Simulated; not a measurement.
Single-point calculation of TiHIClOF

- system: TiHIClOF, multiplicity 3
- method: UKS B97M-V/x2c-TZVPPall

The geometry comes from this level: PBE0-D4/def2-TZVP. Figures and captions count atoms from 1; the log counts them from 0 in places.

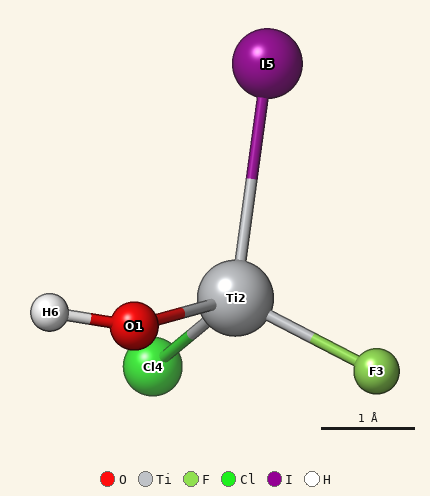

*The input geometry (ball-and-stick view, seen at a tilt; atoms are numbered from 1 in the order of the input). Sticks mark near contacts.*

Bond lengths as drawn: Cl–Ti 2.18 Å, F–Ti 1.74 Å, H–O 0.96 Å, I–Ti 2.56 Å and O–Ti 1.75 Å.

Input:
```yaml
crystal:
  periodic: [false, false, false]
  atoms:
    - {symbol: O, position_ang: [0.153893, 0.015542, 1.398376]}
    - {symbol: Ti, position_ang: [0.197288, -0.160635, -0.344360]}
    - {symbol: F, position_ang: [1.760398, -0.764352, -0.816712]}
    - {symbol: Cl, position_ang: [-1.389310, -1.516073, -0.982322]}
    - {symbol: I, position_ang: [-0.221505, 2.130300, -1.405236]}
    - {symbol: H, position_ang: [-0.458564, 0.231319, 2.103953]}
basis:
  gaussian: {orbitals: x2c-TZVPPall, final_grid: {core_spheres: 5, valence_spheres: 4, degree: 11}}
magnetization: {spin_polarized: true, initial_magnetization: 2}
hamiltonian: {xc: {name: B97M-V}}
output: {forces: true}
```

Machine: 4 threads of Arm Neoverse V1, 23 GiB of memory available, shared host.

Launch command:
```bash
dft run in.yaml --threads 4 --pin off --events-out ev --progress --plain --max-ram 10444MiB
```

Log:
```
Functional definition: B97M-V
  name "B97M-V"
  cite "Mardirossian & Head-Gordon, J. Chem. Phys. 142, 074111 (2015) doi:10.1063/1.4907719"
  cite "Becke, J. Chem. Phys. 107, 8554 (1997) doi:10.1063/1.475007"
  cite "Vydrov & Van Voorhis, J. Chem. Phys. 133, 244103 (2010) doi:10.1063/1.3521275"
  # Of w^i u^j: cxij and so on, Table III.
  parameter cx00 = 1.000
  parameter cx01 = 1.308
  parameter cx02 = 1.901
  parameter cx10 = 0.416
  parameter cx11 = 3.070
  parameter css00 = 1.000
  parameter css02 = -1.855
  parameter css10 = -5.668
  parameter css32 = -20.497
  parameter css42 = -20.364
  parameter cos00 = 1.000
  parameter cos01 = 1.573
  parameter cos03 = -6.298
  parameter cos10 = 2.535
  parameter cos32 = -6.427
  parameter b = 6.0
  parameter c = 0.01
  gx(w, u) = cx00 + cx01*u + cx02*u^2 + (cx10 + cx11*u)*w
  gss(w, u) = css00 + css02*u^2 + css10*w + (css32*w^3 + css42*w^4)*u^2
  gos(w, u) = cos00 + cos01*u + cos03*u^3 + cos10*w + cos32*w^3*u^2
  exchange = spin_sum(e_x_unif_s*gx(b97_w, b97_u_x))
  correlation = spin_sum(e_c_pw_mod_same_spin*gss(b97_w, b97_u_same))
      + integral(e_c_pw_mod_opposite_spin*gos(b97_w_opposite, b97_u_opposite)) + vv10(b, c)
1587 factors; their error is unknown
mean field evaluation 1: about -234152.4853 eV, gradient 6.6e1 eV
mean field evaluation 2: about -233917.0043 eV, gradient 1.8e2 eV
mean field evaluation 4: about -234149.2261 eV, gradient 7.2e1 eV
mean field evaluation 8: about -234170.8988 eV, gradient 2.2e0 eV
mean field evaluation 16: about -234170.9804 eV, gradient 9.3e-2 eV
mean field evaluation 32: about -234170.9705 eV, gradient 5.0e-4 eV
mean field evaluation 64: about -234170.9498 eV, gradient 1.6e0 eV
mean field evaluation 96: about -234170.7585 eV, gradient 1.8e-1 eV
mean field -234170.97050789 eV, -8605.6244393804 hartree, gradient 6.3e-6 eV, S^2 2.006565; 10 other end points of the search recorded, 0 dependent functions left out
the calculation of the forces begins
reference -234170.97056232 eV, -8605.6244413804 hartree; 56, 54 occupied and 186, 188 virtual orbitals, 1587 factors
Total energy: -234170.97056232 eV, -8605.6244413804 hartree
Relativity: scalar
Atom 0 at     0.153893     0.015542     1.398376 Å, force    -0.522134     0.400778     2.102172 eV/Å
Atom 1 at     0.197288    -0.160635    -0.344360 Å, force     1.597696    -0.646307     0.439007 eV/Å
Atom 2 at     1.760398    -0.764352    -0.816712 Å, force     1.030549    -0.427295    -0.751592 eV/Å
Atom 3 at    -1.389310    -1.516073    -0.982322 Å, force    -1.587579    -0.925845    -0.771997 eV/Å
Atom 4 at    -0.221505     2.130300    -1.405236 Å, force    -0.584640     1.641377    -0.961870 eV/Å
Atom 5 at    -0.458564     0.231319     2.103953 Å, force     0.066107    -0.042708    -0.055721 eV/Å
Dipole moment:    -0.293457     0.801132     0.104849 e Å
```

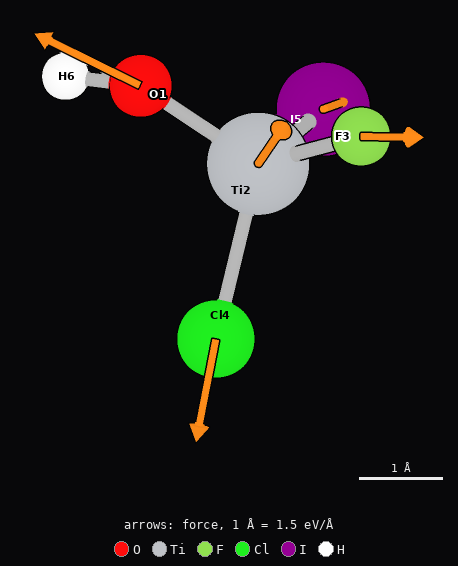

*Forces on the atoms as orange arrows (ball-and-stick view, seen at a tilt; atoms are numbered from 1 in the order of the input); the smallest are left out.*

The largest act on O1 (2.20 eV/Å); Cl4 (1.99 eV/Å); I5 (1.99 eV/Å); Ti2 (1.78 eV/Å), among others. The geometry is not a stationary point of this energy.

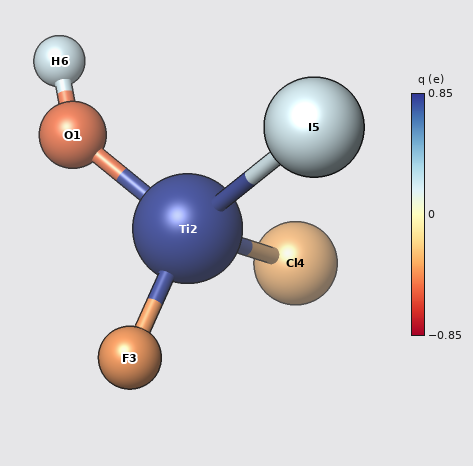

*Mulliken charges, as the colour of each atom (ball-and-stick view, seen at a tilt; atoms are numbered from 1 in the order of the input; Mulliken charges depend strongly on the basis).*

By element: O −0.50, Ti +0.81, F −0.40, Cl −0.32, I +0.19 and H +0.21 e.

Summary:

| quantity | value |
| --- | --- |
| outcome | converged |
| total energy | −234170.9706 eV |
| ⟨S²⟩ | 2.007 |
| SCF solution under orbital rotations | stable |
| largest force (length of the vector) | 2.203 eV/Å |
| dipole moment | 4.13 D |
| wall time | 68 s (CPU time 4.3 min) |
| peak memory | 0.71 GiB |
